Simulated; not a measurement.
# Fe4N (Pm-3m): from the cell to its phonons, part 2 of 3

Task: relax Fe4N (Pm-3m), then find its harmonic phonons.

DFT PBEsol, scalar-relativistic, plane waves, PAW; PAW set soft_1.

So far. Step 7 (The orders compared): The start carried on is the ferromagnetic one.

### 8. Relaxation

The cell and atoms are relaxed, since residual forces and stress would shift the frequencies.

System of this step: Fe4N (Pm-3m). It takes space group Pm-3m (No. 221, cubic). Conventional cell: a = 3.674 Å, b = 3.674 Å, c = 3.674 Å, α = 90.00°, β = 90.00°, γ = 90.00°. Nearest to Fe lie 2 N at 1.84 Å. Nearest to Fe lie 12 Fe at 2.60 Å. N has 6 Fe at 1.84 Å nearest. Farther neighbours and most contacts between anions are not listed.

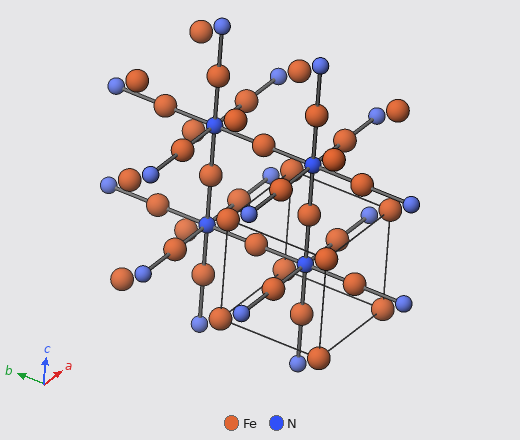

The cell of this step (iron orange, nitrogen blue). 1×2×2 cells are drawn. Some periodic images of atoms are drawn too.

The input, input.yaml:

```yaml
crystal:
  lattice:
    - [3.673673, 0.0, 0.0]
    - [0.0, 3.673673, 0.0]
    - [0.0, 0.0, 3.673673]
  atoms:
    - { symbol: Fe, position: [0.0, 0.5, 0.5], spin: 1.51 }
    - { symbol: Fe, position: [0.5, 0.5, 0.0], spin: 1.51 }
    - { symbol: Fe, position: [0.5, 0.0, 0.5], spin: 1.51 }
    - { symbol: Fe, position: [0.0, 0.0, 0.0], spin: 3.29 }
    - { symbol: "N", position: [0.5, 0.5, 0.5] }
kpoints:
  mp_grid: { grid: [10, 10, 10] }
hamiltonian:
  xc: pbesol
  pseudopotentials: { kind: paw, paw: { folder: soft_1 }, xc_functional: pbe }
scf:
  occupations: { method: gaussian, width: 0.1 }
output:
  forces: true
  stress: true
  eigenvalues: true
  populations: true
  write_density: true
  write_potential: true
  elf: true
  volumetric_format: npy
magnetization:
  spin_polarized: true
relax:
  adjacent_minimum: "off"
  f_tol: 0.005
  max_steps: 80
  cell: { stress_tol: 0.05 }
```

Command:

```sh
> dft run input.yaml --threads 4 --pin off --max-ram 10240MiB --backend cpu --events-out ev --progress --plain --runs-dir out
```

Numbers of over 12 decimals in the logs are rounded to 6 here.

The program printed:

```text
[...]
Crystal: 5 atoms, lattice volume = 49.579 Å³
Basis set: ecut = 420 eV, 949 PW (Γ), exchange–correlation on 50×50×50 points (8 copies of the dense FFT grid, shifted against one another)
Bands: 47, of which v1, the nominal top of the filled ones, is band 35 counted from 1 (34 counted from 0)
Symmetry: 48 space group operations
[...]
k-points: 56 of 1000
[...]
Starting moments: Σ|m| = 7.82 μB on 4 of 5 sites
[...]
SCF iter   1: F=—  HF=-18171.162848 eV  |F-HF|=—  |Δ(HF+E_count)|=         —  Δρ=6.09e-2 (↑4.40e-2 ↓6.09e-2)  dr2=3.89e0  dr2_m=1.83e-1  M=7.190 μB ∫|m|=7.324 μB  β_m=0.30  ethr=3.10e-3  ⟨swp⟩=5.3  Hψ=16108  notcnv=0  defer=55
[...]
SCF iter  15: F=-18174.382752 eV  HF=-18174.382752 eV  |F-HF|=9.43e-8  |Δ(HF+E_count)|=   1.39e-8  Δρ=9.83e-6 (↑4.03e-6 ↓9.83e-6)  dr2=9.90e-8  dr2_m=6.20e-9  M=7.410 μB ∫|m|=7.713 μB  ethr=3.84e-11  ⟨swp⟩=10.7  Hψ=32097  notcnv=0
SCF 1 converged in 15 iterations: F = -18174.382752 eV  dr2 = 9.90e-8
[...]
relax step   1: F+E_penalty+E_count = -18174.38275237 eV  Δ(F+E_penalty+E_count) = +0.000e0 eV  max|allowed force component| = 5.853e-29 eV/Å  Δτ_max = 0.0000 Å  P = +2.325 GPa  Ω = 49.579 Å³  (15 SCF iters, dr2 threshold 1.00e-7 eV, accepted)
Crystal: 5 atoms, lattice volume = 49.807 Å³
[...]
SCF iter  12: F=-18174.385047 eV  HF=-18174.385047 eV  |F-HF|=3.25e-8  |Δ(HF+E_count)|=   1.48e-8  Δρ=6.10e-6 (↑2.06e-6 ↓6.10e-6)  dr2=3.43e-8  dr2_m=2.61e-9  M=7.513 μB ∫|m|=7.819 μB  ethr=9.33e-12  ⟨swp⟩=4.8  Hψ=27749  notcnv=0
SCF 2 converged in 12 iterations: F = -18174.385047 eV  dr2 = 3.43e-8
relax step   2: F+E_penalty+E_count = -18174.38504694 eV  Δ(F+E_penalty+E_count) = -2.295e-3 eV  max|allowed force component| = 1.077e-28 eV/Å  Δτ_max = 0.0000 Å  P = +1.430 GPa  Ω = 49.807 Å³  energy of the carried Pulay correction = -3.664e-4 eV  (12 SCF iters, dr2 threshold 5.00e-7 eV, accepted)
Crystal: 5 atoms, lattice volume = 50.174 Å³
[...]
SCF iter  12: F=-18174.386138 eV  HF=-18174.386138 eV  |F-HF|=1.29e-8  |Δ(HF+E_count)|=   3.79e-8  Δρ=3.88e-6 (↑1.21e-6 ↓3.88e-6)  dr2=1.38e-8  dr2_m=1.30e-9  M=7.679 μB ∫|m|=7.989 μB  ethr=2.88e-11  ⟨swp⟩=5.3  Hψ=29429  notcnv=0
SCF 3 converged in 12 iterations: F = -18174.386138 eV  dr2 = 1.38e-8
relax step   3: F+E_penalty+E_count = -18174.38613761 eV  Δ(F+E_penalty+E_count) = -1.091e-3 eV  max|allowed force component| = 1.323e-28 eV/Å  Δτ_max = 0.0000 Å  P = +0.043 GPa  Ω = 50.174 Å³  energy of the carried Pulay correction = -9.552e-4 eV  (12 SCF iters, dr2 threshold 5.00e-7 eV, accepted)
[...]
relax step   4: F+E_penalty+E_count = -18174.38717394 eV  Δ(F+E_penalty+E_count) = -1.036e-3 eV  max|allowed force component| = 6.984e-29 eV/Å  Δτ_max = 0.0000 Å  P = +0.062 GPa  Ω = 50.174 Å³  stress off target by 6.23e-2 GPa  SCF on the basis re-selected at this cell (its energy is not comparable with the rows above)  (11 SCF iters)
[...]
relax step   5: F+E_penalty+E_count = -18174.38715089 eV  Δ(F+E_penalty+E_count) = +2.305e-5 eV  max|allowed force component| = 3.471e-29 eV/Å  Δτ_max = 0.0000 Å  P = +0.001 GPa  Ω = 50.191 Å³  energy of the carried Pulay correction = -2.636e-5 eV  (11 SCF iters, dr2 threshold 9.70e-9 eV, accepted)
[...]
SCF iter   1: F=—  HF=-18174.387157 eV  |F-HF|=—  |Δ(HF+E_count)|=         —  Δρ=9.71e-7 (↑9.71e-7 ↓8.41e-7)  dr2=1.72e-10  dr2_m=3.21e-10  M=7.687 μB ∫|m|=7.997 μB  β_m=0.65  ethr=4.28e-8  ⟨swp⟩=3.4  Hψ=32519  notcnv=0
eigensolver tolerance schedule: the retry pair's looser diagonalisation over-reported the residual by 171821.83 of it (diagonalisation noise at an unbounded share of the residual, at the tolerance the schedule requests for it); recorded, not acted on — ethr = c·dr2/N_el stays at c = 1.0e-1
[...]
SCF iter   2: F=—  HF=-18174.387151 eV  |F-HF|=—  |Δ(HF+E_count)|=   6.60e-6  Δρ=7.70e-7 (↑7.70e-7 ↓7.03e-7)  dr2=1.01e-9  dr2_m=1.02e-11  M=7.687 μB ∫|m|=7.997 μB  β_m=0.30  ethr=1.00e-12  ⟨swp⟩=3.7  Hψ=14105  notcnv=0
[...]
SCF iter   7: F=-18174.387151 eV  HF=-18174.387151 eV  |F-HF|=1.82e-11  |Δ(HF+E_count)|=  3.64e-12  Δρ=1.32e-7 (↑1.10e-7 ↓1.32e-7)  dr2=2.03e-11  dr2_m=1.33e-12  M=7.687 μB ∫|m|=7.997 μB  ethr=1.00e-12  ⟨swp⟩=3.6  Hψ=19946  notcnv=0
SCF 6 converged in 7 iterations: F = -18174.387151 eV  dr2 = 2.03e-11
relax step   6: F+E_penalty+E_count = -18174.38715089 eV  Δ(F+E_penalty+E_count) = -1.022e-9 eV  max|allowed force component| = 2.472e-29 eV/Å  Δτ_max = 0.0000 Å  P = +0.002 GPa  Ω = 50.191 Å³  stress off target by 2.07e-3 GPa  SCF on the basis re-selected at this cell (its energy is not comparable with the rows above)  (7 SCF iters)
[...]
SCF converged after 7 iterations
Magnetization: 7.6866 μB (38.3433 up, 30.6567 down)
Absolute magnetization: 7.9971 μB (∫|ρ↑−ρ↓|, with the PAW one-centre terms)
[...]
Per-site moments (μB) at R_I (Å): [(1.477536, 0.760797), (1.477536, 0.760797), (1.477536, 0.760797), (2.971499, 1.075930), (-0.00969405, 0.760797)]
Free energy (F): -18174.387151 eV
[...]
Internal energy: -18174.354708 eV  (E = F + TS)
E sigma→0 (E₀):  -18174.370929 eV
Entropy (-TS):   -0.032443 eV (-6.489 meV/atom)
Fermi energy:    18.414817 eV
[...]
--- Stress (GPa, compression-positive) ---
        0.002067      -0.000000      -0.000000
       -0.000000       0.002067       0.000000
       -0.000000       0.000000       0.002067
  P = ⅓ Tr σ = 0.0021 GPa (0.021 kbar)
--- Band table (eV; the first three rows and the last of 112) ---
  k-point 0 ↑: bands = [... 31 lower, 17.5075, 17.5075, 18.0888, 18.0888, 18.0888, 18.1353, 18.1353, 18.1353, ... 8 higher]
  k-point 1 ↑: bands = [... 31 lower, 17.4834, 17.5183, 18.0120, 18.0120, 18.0882, 18.0882, 18.0889, 18.1237, ... 8 higher]
  k-point 2 ↑: bands = [... 31 lower, 17.4148, 17.4575, 17.7082, 17.7082, 17.9858, 18.0890, 18.0890, 18.0892, ... 8 higher]
  k-point 55 ↓: bands = [... 31 lower, 18.0600, 19.7382, 19.7382, 19.7382, 19.8825, 19.8825, 19.8825, 20.3063, ... 8 higher]
--- Relaxed structure (4 steps of the walk, 4 accepted, 2 SCFs on fresh bases) ---
  F+E_penalty+E_count = -18174.38715089 eV   max|allowed force component| = 2.472e-29 eV/Å   (the final SCF, on the basis selected at the relaxed cell)
  cell:  # Å, volume = 50.1909 Å³
    - [3.688715, 0, 0]
    - [0, 3.688715, 0]
    - [0, 0, 3.688715]
  atoms:
    - { symbol: Fe, position: [0, 0.5, 0.5] }
    - { symbol: Fe, position: [0.5, 0.5, 0] }
    - { symbol: Fe, position: [0.5, 0, 0.5] }
    - { symbol: Fe, position: [0, 0, 0] }
    - { symbol: N, position: [0.5, 0.5, 0.5] }
--- Löwdin populations: 5 sites ---
  site symbol       q [e]    m [muB]
     0     Fe     15.6313     1.6145
     1     Fe     15.6313     1.6145
     2     Fe     15.6313     1.6145
     3     Fe     15.5936     3.0293
     4      N      5.6906    -0.0129
  spilling = 0.011910 (of n_electrons = 69.000000)
```

The job ended after 34 s (4 threads of Arm Neoverse V2, shared host; peak memory 0.52 GiB; 2.2 min of CPU time).

The steps of the relaxation:

```
step  energy less that of the first step (eV)  largest force component (eV/Å)  pressure (GPa)  volume (Å³)
   1                                   0.0000                          0.0000            2.33        49.58
   2                                  -0.0023                          0.0000            1.43        49.81
   3                                  -0.0034                          0.0000            0.04        50.17
  4*                                  -0.0044                          0.0000            0.06        50.17
   5                                  -0.0044                          0.0000            0.00        50.19
  6*                                  -0.0044                          0.0000            0.00        50.19
```

Relaxation steps marked * repeat the geometry before them on a plane-wave basis chosen anew for their cell, so energy and pressure can jump there.

The run keeps the 48 symmetry operations that it works with, so distortions that break them were not tested.

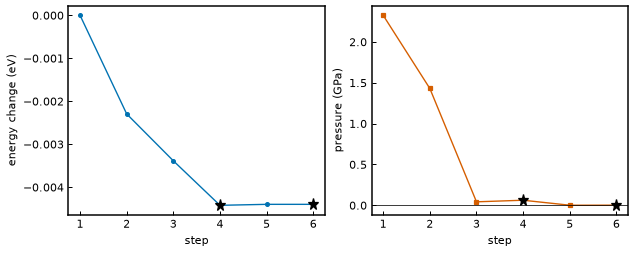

Energy and pressure along the relaxation. Stars mark steps on a basis chosen anew.

```
conventional cell, symmetrised  before  after  change
                         a (Å)   3.674  3.689  +0.4 %
                         b (Å)   3.674  3.689  +0.4 %
                         c (Å)   3.674  3.689  +0.4 %
              volume (Å³/atom)    9.92  10.04  +1.2 %
```

The relaxed structure:

```xyz
5
Lattice="3.6887 0.0000 0.0000 0.0000 3.6887 0.0000 0.0000 0.0000 3.6887" Properties=species:S:1:pos:R:3 pbc="T T T"
Fe    0.0000    1.8444    1.8444
Fe    1.8444    1.8444    0.0000
Fe    1.8444    0.0000    1.8444
Fe    0.0000    0.0000    0.0000
N     1.8444    1.8444    1.8444
```

This step gave:

- magnetization: 7.687 μB
- absolute magnetization: 7.997 μB
- site moments: 1.478, 1.478, 1.478, 2.971, -0.009694 μB
- pressure: 0.002067 GPa
- volume per atom: 10.04 Å³

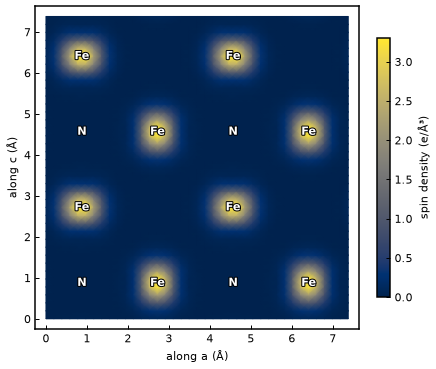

Spin density in the ac plane at fractional y = 0.500, with atoms of Fe and N within 0.2 Å of it. The map starts off the cell's origin, so that atoms lie inside it.

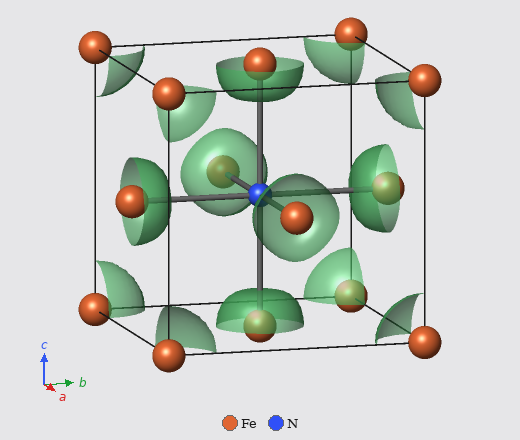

Surface of spin density = 0.53 e/Å³, which holds about 70 % of the integral of its size.

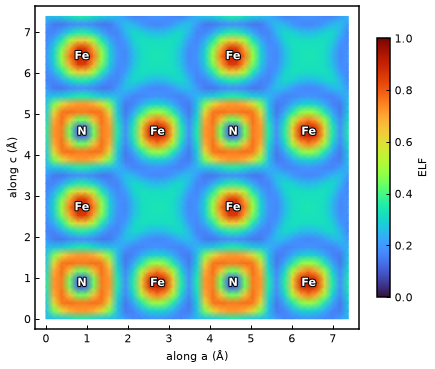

ELF in the ac plane at fractional y = 0.500, with atoms of Fe and N within 0.2 Å of it. It is the smooth field of the valence electrons, not physical close to the nuclei. The map starts off the cell's origin, so that atoms lie inside it.

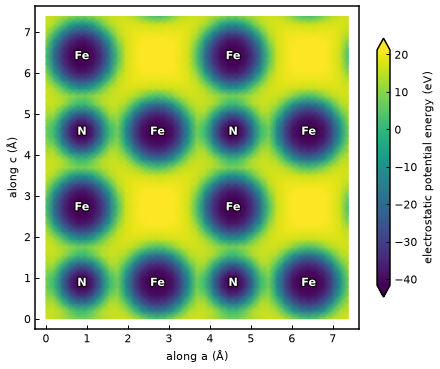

Electrostatic potential energy in the ac plane at fractional y = 0.500, with atoms of Fe and N within 0.2 Å of it. With pseudopotentials it is smooth inside the atoms' cores, unlike the true potential. The map starts off the cell's origin, so that atoms lie inside it.

In this step the volume went from 9.92 to 10.04 Å³/atom.

### 9. Tight relaxation

Phonons need a cell at rest on their own settings, so the relaxation is repeated with tight tolerances on forces and stress, using the mesh and the filling of the phonon run that follows.

The input, input.yaml:

```yaml
crystal:
  lattice:
    - [3.6887150669, 0.0, 0.0]
    - [0.0, 3.6887150669, 0.0]
    - [0.0, 0.0, 3.6887150669]
  atoms:
    - { symbol: Fe, position: [0.0, 0.5, 0.5], spin: 1.63 }
    - { symbol: Fe, position: [0.5, 0.5, 0.0], spin: 1.63 }
    - { symbol: Fe, position: [0.5, 0.0, 0.5], spin: 1.63 }
    - { symbol: Fe, position: [0.0, 0.0, 0.0], spin: 3.27 }
    - { symbol: "N", position: [0.5, 0.5, 0.5] }
kpoints:
  mp_grid: { grid: [12, 12, 12] }
hamiltonian:
  xc: pbesol
  pseudopotentials: { kind: paw, paw: { folder: soft_1 }, xc_functional: pbe }
scf:
  occupations: { method: gaussian, width: 0.15 }
output:
  forces: true
  stress: true
  eigenvalues: true
  populations: true
magnetization:
  spin_polarized: true
relax:
  adjacent_minimum: "off"
  f_tol: 0.001
  max_steps: 60
  cell: { stress_tol: 0.01 }
```

The program printed:

```text
[...]
Crystal: 5 atoms, lattice volume = 50.191 Å³
Basis set: ecut = 420 eV, 949 PW (Γ), exchange–correlation on 50×50×50 points (8 copies of the dense FFT grid, shifted against one another)
Bands: 47, of which v1, the nominal top of the filled ones, is band 35 counted from 1 (34 counted from 0)
Symmetry: 48 space group operations
[...]
- { symbol: Fe, position: [0.5, 0, 0.5] }
    - { symbol: Fe, position: [0, 0, 0] }
    - { symbol: N, position: [0.5, 0.5, 0.5] }
--- Löwdin populations: 5 sites ---
  site symbol       q [e]    m [muB]
     0     Fe     15.6283     1.6476
     1     Fe     15.6283     1.6476
     2     Fe     15.6283     1.6476
     3     Fe     15.5962     3.0268
     4      N      5.6952    -0.0093
  spilling = 0.011939 (of n_electrons = 69.000000)
[key lines of the parts left out:]
SCF converged after 13 iterations
Magnetization: 7.7860 μB (38.3930 up, 30.6070 down)
Free energy (F): -18174.407777 eV
Fermi energy:    18.389817 eV
P = ⅓ Tr σ = 0.0048 GPa (0.048 kbar)
```

Wall time 34 s (4 threads); peak memory 0.59 GiB.

Little changed from the start: no atom moved by 0.005 Å and no cell edge by 0.1 %.

This step gave:

| Quantity | Value |
| --- | --- |
| magnetization | 7.786 μB |
| absolute magnetization | 8.092 μB |
| site moments | 1.507, 1.507, 1.507, 2.970, -0.007606 μB |
| pressure | 0.004831 GPa |
| volume per atom | 10.06 Å³ |

The forces vanish by symmetry and the pressure is 0.005 GPa, within the tolerances set. The cell now holds 10.06 Å³/atom.

(Part 2 of 3 ends here.)

[Logs are printed without paths, hosts, clocks, repeated set-up lines and the standing remarks that a program may print on its own settings, such as how far it seeks lower states.]

[Hosts, paths, dates, database ids (printed as entryN), source tags and the programs' standing remarks are cut or masked in the printed files.]
